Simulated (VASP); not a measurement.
**A VASP study of TaAs (PBE): structure first, properties next**

How well does PBE reproduce what experiment finds for TaAs? The cell is relaxed first, and properties follow on it. The steps: relaxing cell and atoms (PBE), second relaxation, single point with fields (PBE), band structure (PBE), total and projected DOS (PBE), zone-centre phonons (PBE) and field gradients at the nuclei (PBE). The start is a computed cell from the Materials Project.

Program: VASP 6.6.1. Level of theory: PBE; plane waves and PAW (Ta_pv, As). Results are calculated unless marked as measured.

**Measured values to reproduce.**

For TaAs, tetragonal I4_1md (powder from transport-grown crystals, 80 K), “Comparative 181Ta-NQR Study of Weyl Monopnictides TaAs and TaP: Relevance of Weyl Fermion Excitations” (2023, arxiv:2307.16009) gives, by synchrotron powder XRD: lattice constant a 3.43349 Å; lattice constant c 11.633 Å.

“Comparative Raman study of Weyl semimetals TaAs, NbAs, TaP and NbP” (2016, arxiv:1603.05741) quotes from earlier work for TaAs, non-centrosymmetric body-centred tetragonal (NbAs type) (single crystal, data from earlier work): Raman mode (E(1)) 125.6 cm⁻¹ [value from the authors' earlier paper [17]]; Raman mode (E(2)) 232.6 cm⁻¹ [value from the authors' earlier paper [17]]; Raman mode (A1) 251.9 cm⁻¹ [value from the authors' earlier paper [17]]; Raman mode (E(3)) 260.9 cm⁻¹ [value from the authors' earlier paper [17]].

### Step 1. Starting point

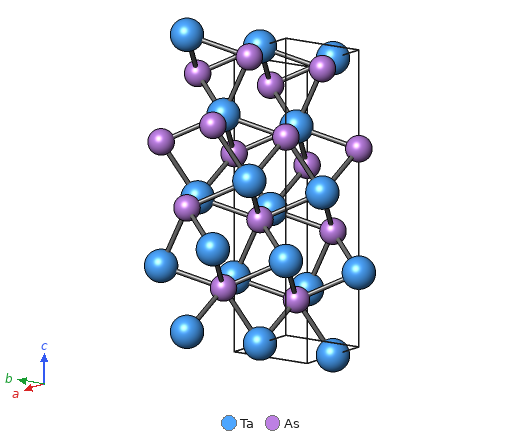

The starting structure, seen from a free direction (tantalum blue, arsenic purple). 1×2×1 cells are drawn. This picture shows the conventional cell, with its axes. Some periodic images of atoms are drawn too.

### Step 2. Relaxing cell and atoms (PBE)

The start need not lie at this functional's minimum. ISIF = 3 frees volume, shape and positions, and EDIFFG sets the threshold on forces and stress at which the search stops. PBE, the usual starting point, adds the gradient of the density.

INCAR reads:

```
SYSTEM = TaAs
PREC = Accurate
ENCUT = 400
EDIFF = 1E-06
NELM = 100
ISMEAR = 0
SIGMA = 0.05
LREAL = .FALSE.
ALGO = Normal
GGA = PE
NBANDS = 22
LASPH = .TRUE.
LORBIT = 11
LWAVE = .FALSE.
LCHARG = .FALSE.
KPAR = 4
IBRION = 2
NSW = 60
ISIF = 3
EDIFFG = -0.01
```

POSCAR reads:

```
TaAs
1.0
    0.0000000000     -3.4436267244      0.0000000000
   -3.4436267244      0.0000000000      0.0000000000
    1.7218133622     -1.7218133622     -5.8679415361
Ta As
2 2
Direct
    0.4999673000      0.0000327000      0.0000654000
    0.7499673000      0.2500327000      0.5000654000
    0.0826321200      0.4173678800      0.8347357600
    0.3326321200      0.6673678800      0.3347357600
```

KPOINTS reads:

```
Automatic mesh
0
Gamma
7 7 7
0 0 0
```

The projector-augmented-wave data sets are Ta_pv and As (PBE family, release 64).

On the command line:

```console
$ mpirun -np 4 vasp_std
```

What it wrote:

```text
[banner, memory and clock lines left out]
running    4 mpi-ranks, on    1 nodes
 distrk:  each k-point on    1 cores,    4 groups
 distr:  one band on    1 cores,    1 groups

 POSCAR found type information on POSCAR TaAs
 POSCAR found :  2 types and       4 ions
 LDA part: xc-table for (Slater+PW92), standard interpolation
 POSCAR, INCAR and KPOINTS ok, starting setup
 FFT: planning ... GRIDC
 FFT: planning ... GRID_SOFT
 FFT: planning ... GRID
 WAVECAR not read
 entering main loop
       N       E                     dE             d eps       ncg     rms          rms(c)
DAV:   1     0.211560047781E+03    0.21156E+03   -0.14501E+04  1768   0.115E+03
DAV:   2    -0.277578261678E+02   -0.23932E+03   -0.22948E+03  2042   0.330E+02
DAV:   3    -0.367264866841E+02   -0.89687E+01   -0.87282E+01  2238   0.589E+01
DAV:   4    -0.368831800290E+02   -0.15669E+00   -0.15607E+00  2150   0.739E+00
DAV:   5    -0.368868827684E+02   -0.37027E-02   -0.36999E-02  2262   0.861E-01    0.212E+01
DAV:   6    -0.351926435298E+02    0.16942E+01   -0.52722E+00  2162   0.139E+01    0.900E+00
DAV:   7    -0.351045284643E+02    0.88115E-01   -0.48360E-01  2494   0.445E+00    0.264E+00
DAV:   8    -0.350892987898E+02    0.15230E-01   -0.47197E-02  2192   0.101E+00    0.260E-01
DAV:   9    -0.350890998845E+02    0.19891E-03   -0.41769E-03  2254   0.347E-01    0.113E-01
DAV:  10    -0.350890904932E+02    0.93914E-05   -0.45681E-04  2178   0.172E-01    0.174E-02
DAV:  11    -0.350890883354E+02    0.21578E-05   -0.28835E-05  2408   0.307E-02    0.125E-02
DAV:  12    -0.350890840244E+02    0.43110E-05   -0.10071E-05  2204   0.220E-02    0.158E-03
DAV:  13    -0.350890840600E+02   -0.35600E-07   -0.37164E-07  1264   0.421E-03
   1 F= -.35089084E+02 E0= -.35088513E+02  d E =-.350891E+02
 curvature:   0.00 expect dE= 0.000E+00 dE for cont linesearch  0.000E+00
 trial: gam= 0.00000 g(F)=  0.150E-03 g(S)=  0.486E-01 ort = 0.000E+00 (trialstep = 0.100E+01)
 search vector abs. value=  0.488E-01
 bond charge predicted
       N       E                     dE             d eps       ncg     rms          rms(c)
DAV:   1    -0.353152499051E+02   -0.22617E+00   -0.80313E+00  1808   0.265E+01    0.403E+00
DAV:   2    -0.351111379495E+02    0.20411E+00   -0.44097E-01  1808   0.518E+00    0.149E+00
DAV:   3    -0.350721113273E+02    0.39027E-01   -0.10232E-01  2138   0.235E+00    0.354E-01
DAV:   4    -0.350695658744E+02    0.25455E-02   -0.96609E-03  2258   0.544E-01    0.158E-01
DAV:   5    -0.350695439915E+02    0.21883E-04   -0.26493E-03  2248   0.375E-01    0.142E-01
DAV:   6    -0.350694545485E+02    0.89443E-04   -0.55151E-04  2272   0.138E-01    0.110E-02
DAV:   7    -0.350694568482E+02   -0.22996E-05   -0.16912E-05  2158   0.252E-02    0.836E-03
DAV:   8    -0.350694575879E+02   -0.73973E-06   -0.34990E-07  1384   0.411E-03
   2 F= -.35069458E+02 E0= -.35068885E+02  d E =0.196265E-01
[...]
3 F= -.35097480E+02 E0= -.35096913E+02  d E =-.839601E-02
[...]
4 F= -.35097479E+02 E0= -.35096911E+02  d E =-.839472E-02
[...]
5 F= -.35097777E+02 E0= -.35097260E+02  d E =-.298412E-03
 trial-energy change:   -0.000298  1 .order   -0.000300   -0.000399   -0.000201
 step:   1.7507(harm=  1.7507)  dis= 0.00206  next Energy=   -35.097880 (dE=-0.402E-03)
 bond charge predicted
       N       E                     dE             d eps       ncg     rms          rms(c)
DAV:   1    -0.350983322350E+02   -0.55506E-03   -0.32734E-02  1760   0.127E+00    0.115E-01
DAV:   2    -0.350979905517E+02    0.34168E-03   -0.13029E-03  2156   0.265E-01    0.577E-02
DAV:   3    -0.350978708573E+02    0.11969E-03   -0.24676E-04  2216   0.107E-01    0.173E-02
DAV:   4    -0.350978721080E+02   -0.12507E-05   -0.25523E-05  2204   0.302E-02    0.135E-02
DAV:   5    -0.350978721186E+02   -0.10561E-07   -0.82079E-07  1378   0.616E-03
   6 F= -.35097872E+02 E0= -.35097390E+02  d E =-.393341E-03
 curvature:  -0.87 expect dE=-0.243E-04 dE for cont linesearch -0.164E-06
 trial: gam= 0.07608 g(F)=  0.107E-04 g(S)=  0.172E-04 ort =-0.926E-05 (trialstep = 0.105E+01)
 search vector abs. value=  0.291E-04
 reached required accuracy - stopping structural energy minimisation
```

It took 63 s on 4 MPI ranks of AMD EPYC 7R43, shared host; peak memory 0.64 GiB.

Lines that name or quote the potential files are left out of all logs, and their timing lines are given in words.

From OUTCAR (step 2):

```text
ion  position               nearest neighbor table
   1  0.500  0.000  0.000-   4 2.61   4 2.61   3 2.62   3 2.62   3 2.62   3 2.62   2 3.40   2 3.40
                             2 3.40   2 3.40
   2  0.750  0.250  0.500-   3 2.61   3 2.61   4 2.62   4 2.62   4 2.62   4 2.62   1 3.40   1 3.40
                             1 3.40   1 3.40
   3  0.083  0.417  0.835-   2 2.61   2 2.61   1 2.62   1 2.62   1 2.62   1 2.62
   4  0.333  0.667  0.335-   1 2.61   1 2.61   2 2.62   2 2.62   2 2.62   2 2.62

  LATTYP: Found a body centered tetragonal cell.
 ALAT       =     3.4436267244
 C/A-ratio  =     3.4080009279

 Subroutine GETGRP returns: Found  8 space group operations
 (whereof  4 operations were pure point group operations)

The static configuration has the point symmetry C_2v.
 The point group associated with its full space group is C_4v.

 Found     40 irreducible k-points:

   k-points           NKPTS =     40   k-points in BZ     NKDIM =     40   number of bands    NBANDS=     22

   dimension x,y,z NGX =    24 NGY =   24 NGZ =   42
   dimension x,y,z NGXF=    48 NGYF=   48 NGZF=   84

   ENCUT  =  400.0 eV  29.40 Ry    5.42 a.u.   5.62  5.62 10.36*2*pi/ulx,y,z

   NELECT =      32.0000    total number of electrons

 k-points in reciprocal lattice and weights: Automatic mesh
   0.00000000  0.00000000  0.00000000       0.003
   0.14285714  0.00000000 -0.00000000       0.023
   0.28571429  0.00000000 -0.00000000       0.023
   0.42857143  0.00000000 -0.00000000       0.023
   0.14285714  0.14285714  0.00000000       0.012
   0.28571429  0.14285714  0.00000000       0.047
   0.42857143  0.14285714 -0.00000000       0.047
  -0.42857143  0.14285714  0.00000000       0.047
  -0.28571429  0.14285714  0.00000000       0.047
[...]
0.00000000  0.00000000  0.42857143       0.006
  -0.14285714  0.00000000  0.42857143       0.012

 average (electrostatic) potential at core
       1 -36.4910       2 -36.4910       3 -47.9409       4 -47.9409

 E-fermi :   6.8496

 k-point     1 :       0.0000    0.0000    0.0000
  band No.  band energies     occupation
    ...
     12       4.3826      2.00000
     13       4.5472      2.00000
     14       4.9586      2.00000
     15       5.2170      2.00000
     16       5.2170      2.00000
     17       7.7156      0.00000
     18       8.3801      0.00000
     19       9.1610      0.00000
     20       9.8631      0.00000
     21       9.8631      0.00000
    ...

 k-point     2 :       0.1429    0.0000   -0.0000
  band No.  band energies     occupation
    ...
     12       4.1939      2.00000
     13       4.6890      2.00000
     14       4.9272      2.00000
     15       5.1047      2.00000
     16       5.6490      2.00000
     17       7.4322      0.00000
     18       8.0460      0.00000
     19       8.8162      0.00000
     20       9.4190      0.00000
     21       9.8504      0.00000
    ...

 k-point     3 :       0.2857    0.0000   -0.0000
  band No.  band energies     occupation
    ...
     12       3.8050      2.00000
     13       4.7300      2.00000
     14       4.9651      2.00000
     15       5.0868      2.00000
     16       6.3268      2.00000
     17       7.1044      0.00000
     18       8.0394      0.00000
     19       8.2345      0.00000
     20       8.9438      0.00000
     21       9.6857      0.00000
    ...

  Total        0.0119849      0.0119849      0.0337563      0.0000000      0.0000000      0.0000000
  in kB        0.2723041      0.2723041      0.7669616      0.0000000      0.0000000      0.0000000
  external PRESSURE =       0.4371899 kB  Pullay stress =       0.0000000 kB

  energy-cutoff  :      400.00
  volume of cell :       70.52
      direct lattice vectors                 reciprocal lattice vectors
     0.000000000 -3.466324614  0.000000000     0.000000000 -0.288490004  0.085195611
    -3.466324614  0.000000000  0.000000000    -0.288490004  0.000000000 -0.085195611
     1.733162307 -1.733162307 -5.868846938     0.000000000  0.000000000 -0.170391222

 POSITION                                       TOTAL-FORCE (eV/Angst)
 -----------------------------------------------------------------------------------
     -1.73316     -3.46632     -5.86670        -0.000000      0.000000      0.007442
      0.00000     -3.46632     -2.93228        -0.000000      0.000000      0.007442
      0.00000     -1.73316     -4.90147         0.000000     -0.000000     -0.007442
     -1.73316     -1.73316     -1.96704         0.000000     -0.000000     -0.007442
 -----------------------------------------------------------------------------------
    total drift:                                0.000003     -0.000003     -0.000048

  FREE ENERGIE OF THE ION-ELECTRON SYSTEM (eV)
  ---------------------------------------------------
  free  energy   TOTEN  =       -35.0978721186 eV

  energy  without entropy=      -35.0969069368  energy(sigma->0) =      -35.09738953

 reached required accuracy - stopping structural energy minimisation

 total charge
# of ion       s       p       d       tot
------------------------------------------
    1        0.275   6.155   2.376   8.806
    2        0.275   6.155   2.376   8.806
    3        1.188   1.664   0.080   2.932
    4        1.188   1.664   0.080   2.932
--------------------------------------------------
tot          2.926  15.638   4.912  23.477

[... 3 further parts left out ...]
```

This mesh shows a gap, but another run on the same cell finds none, so it misses the points where the bands meet. The run keeps the 8 symmetry operations of its start, so it cannot find a distortion of lower symmetry.

Relaxation path:

| step | energy less that of the first step (eV) | largest force (eV/Å) | pressure (GPa) | volume (Å³) |
| --- | --- | --- | --- | --- |
| 1 | 0.0000 | 0.0279 | 2.61 | 69.59 |
| 2 | 0.0196 | 0.0160 | -4.55 | 72.48 |
| 3 | -0.0084 | 0.0244 | -0.06 | 70.59 |
| 4 | -0.0084 | 0.0245 | -0.02 | 70.57 |
| 5 | -0.0087 | 0.0159 | 0.01 | 70.54 |
| 6 | -0.0088 | 0.0074 | 0.04 | 70.52 |

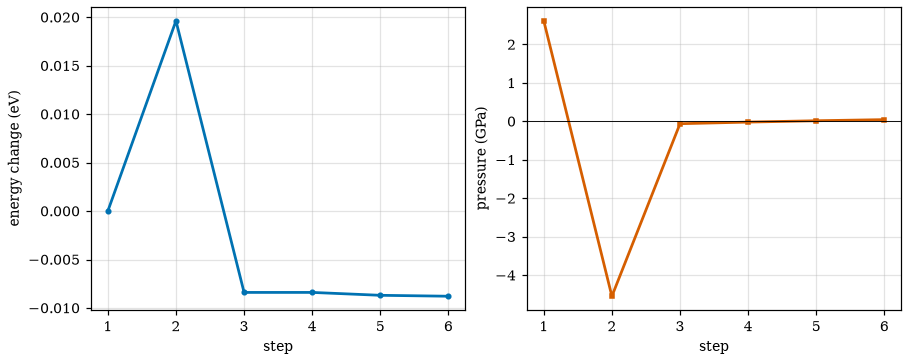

Energy and pressure along the relaxation.

| conventional cell, symmetrised | before | after | change |
| --- | --- | --- | --- |
| a (Å) | 3.444 | 3.466 | +0.7 % |
| b (Å) | 3.444 | 3.466 | +0.7 % |
| c (Å) | 11.736 | 11.738 | +0.0 % |
| volume (Å³/atom) | 17.40 | 17.63 | +1.3 % |

Final coordinates:

```cif
data_structure
_symmetry_space_group_name_H-M 'P 1'
_symmetry_Int_Tables_number 1
_cell_length_a 3.4663
_cell_length_b 3.4663
_cell_length_c 6.3601
_cell_angle_alpha 105.813
_cell_angle_beta 74.187
_cell_angle_gamma 90.000
_cell_volume 70.52
loop_
_atom_site_label
_atom_site_type_symbol
_atom_site_fract_x
_atom_site_fract_y
_atom_site_fract_z
_atom_site_occupancy
Ta1 Ta 0.50018 0.99982 0.99963 1
Ta2 Ta 0.75018 0.24982 0.49963 1
As3 As 0.08242 0.41758 0.83517 1
As4 As 0.33242 0.66758 0.33517 1
```

Numbers from this step:

```yaml
electrons: 32
bands: 22
irreducible_k_points: 40
symmetry_operations: 8
free_energy_toten: -35.10 eV
energy_at_zero_smearing: -35.10 eV
fermi_energy: 6.850 eV
pressure: 0.04372 GPa
scf_cycles_over_all_ionic_steps: 43
```

It ends with a largest force of 0.007 eV/Å and a pressure of 0.04 GPa.

### Step 3. Second relaxation

The basis stayed that of the start cell while the cell moved. A rerun from the cell reached resets it; the error of the finite cutoff stays.

INCAR is that of step 2.

POSCAR reads:

```
TaAs
1.0
    0.0000000000     -3.4663246137      0.0000000000
   -3.4663246137      0.0000000000      0.0000000000
    1.7331623068     -1.7331623068     -5.8688469380
Ta As
2 2
Direct
    0.5001829378      0.9998170622      0.9996341244
    0.7501829378      0.2498170622      0.4996341244
    0.0824164822      0.4175835178      0.8351670356
    0.3324164822      0.6675835178      0.3351670356
```

KPOINTS is that of step 2.

On the command line:

```console
$ mpirun -np 4 vasp_std
```

What it wrote:

```text
[... set-up lines as in an earlier step ...]
 entering main loop
       N       E                     dE             d eps       ncg     rms          rms(c)
DAV:   1     0.208411210304E+03    0.20841E+03   -0.14495E+04  1776   0.115E+03
DAV:   2    -0.278273079400E+02   -0.23624E+03   -0.22710E+03  2074   0.328E+02
DAV:   3    -0.367768019018E+02   -0.89495E+01   -0.87232E+01  2258   0.585E+01
DAV:   4    -0.369312994868E+02   -0.15450E+00   -0.15387E+00  2092   0.744E+00
DAV:   5    -0.369351153325E+02   -0.38158E-02   -0.38101E-02  2290   0.886E-01    0.206E+01
DAV:   6    -0.351999023526E+02    0.17352E+01   -0.54852E+00  2156   0.141E+01    0.867E+00
DAV:   7    -0.351136888853E+02    0.86213E-01   -0.47785E-01  2480   0.439E+00    0.263E+00
DAV:   8    -0.350984791520E+02    0.15210E-01   -0.45232E-02  2224   0.984E-01    0.260E-01
DAV:   9    -0.350982926459E+02    0.18651E-03   -0.40128E-03  2278   0.336E-01    0.116E-01
DAV:  10    -0.350982881600E+02    0.44859E-05   -0.46638E-04  2188   0.173E-01    0.177E-02
DAV:  11    -0.350982850401E+02    0.31199E-05   -0.25954E-05  2372   0.304E-02    0.124E-02
DAV:  12    -0.350982808129E+02    0.42272E-05   -0.91374E-06  2224   0.213E-02    0.150E-03
DAV:  13    -0.350982808620E+02   -0.49077E-07   -0.32057E-07  1330   0.392E-03
   1 F= -.35098281E+02 E0= -.35097798E+02  d E =-.350983E+02
 curvature:   0.00 expect dE= 0.000E+00 dE for cont linesearch  0.000E+00
 trial: gam= 0.00000 g(F)=  0.109E-04 g(S)=  0.191E-04 ort = 0.000E+00 (trialstep = 0.100E+01)
 search vector abs. value=  0.300E-04
 reached required accuracy - stopping structural energy minimisation
```

It took 21 s on 4 MPI ranks; peak memory 0.58 GiB; 81 s of CPU time.

OUTCAR, selected parts (step 3):

```text
  LATTYP: Found a body centered tetragonal cell.
 ALAT       =     3.4663246137
 C/A-ratio  =     3.3862073476

 Found     40 irreducible k-points:

   ENCUT  =  400.0 eV  29.40 Ry    5.42 a.u.   5.65  5.65 10.37*2*pi/ulx,y,z

   NELECT =      32.0000    total number of electrons

 E-fermi :   6.8496

 k-point     1 :       0.0000    0.0000    0.0000
  band No.  band energies     occupation
    ...
     12       4.3826      2.00000
     13       4.5472      2.00000
     14       4.9587      2.00000
     15       5.2170      2.00000
     16       5.2170      2.00000
     17       7.7156      0.00000
     18       8.3802      0.00000
     19       9.1611      0.00000
     20       9.8631      0.00000
     21       9.8631      0.00000
    ...

 k-point     2 :       0.1429    0.0000   -0.0000
  band No.  band energies     occupation
    ...
     12       4.1939      2.00000
     13       4.6890      2.00000
     14       4.9272      2.00000
     15       5.1047      2.00000
     16       5.6490      2.00000
     17       7.4322      0.00000
     18       8.0460      0.00000
     19       8.8162      0.00000
     20       9.4190      0.00000
     21       9.8505      0.00000
    ...

  Total        0.0122597      0.0122597      0.0358327      0.0000000     -0.0000000      0.0000000
  in kB        0.2785466      0.2785466      0.8141402      0.0000000     -0.0000000      0.0000000
  external PRESSURE =       0.4570778 kB  Pullay stress =       0.0000000 kB

 POSITION                                       TOTAL-FORCE (eV/Angst)
 -----------------------------------------------------------------------------------
     -1.73316     -3.46632     -5.86670         0.000000     -0.000000      0.007529
     -0.00000     -3.46632     -2.93228         0.000000     -0.000000      0.007529
     -0.00000     -1.73316     -4.90147        -0.000000      0.000000     -0.007529
     -1.73316     -1.73316     -1.96704        -0.000000      0.000000     -0.007529
 -----------------------------------------------------------------------------------
    total drift:                                0.000003     -0.000003     -0.000104

  FREE ENERGIE OF THE ION-ELECTRON SYSTEM (eV)
  ---------------------------------------------------
  free  energy   TOTEN  =       -35.0982808620 eV

  energy  without entropy=      -35.0973156318  energy(sigma->0) =      -35.09779825

 total charge
# of ion       s       p       d       tot
------------------------------------------
    1        0.275   6.155   2.376   8.806
    2        0.275   6.155   2.376   8.806
    3        1.188   1.664   0.080   2.932
    4        1.188   1.664   0.080   2.932
--------------------------------------------------
tot          2.926  15.638   4.912  23.476

[... 6 parts as in an earlier step ...]

[... 7 further parts left out ...]
```

Little changed from the start: no atom moved by 0.005 Å and no cell edge by 0.1 %.

This step gave:

| Item | Value |
| --- | --- |
| pressure | 0.04571 GPa |
| SCF cycles over all ionic steps | 13 |

It ends with a largest force of 0.008 eV/Å and a pressure of 0.05 GPa. The volume moved by under 0.01 %: the run met its threshold at the first step.

(Part 1 of 4 ends here.)

[Lines on the potential files, build, host, timing and source positions are cut from VASP's logs without a mark.]

[Logs are printed without paths, hosts, clocks, repeated set-up lines and the standing remarks that a program may print on its own settings, such as how far it seeks lower states.]

[Hosts, paths, dates, database ids (printed as entryN), source tags and the programs' standing remarks are cut or masked in the printed files.]

[A measured line is paired with the nearest computed mode of its activity, which favours agreement.]

[In band tables of VASP the shares of atoms and orbitals are scaled to a sum of 1 inside the atoms' spheres.]
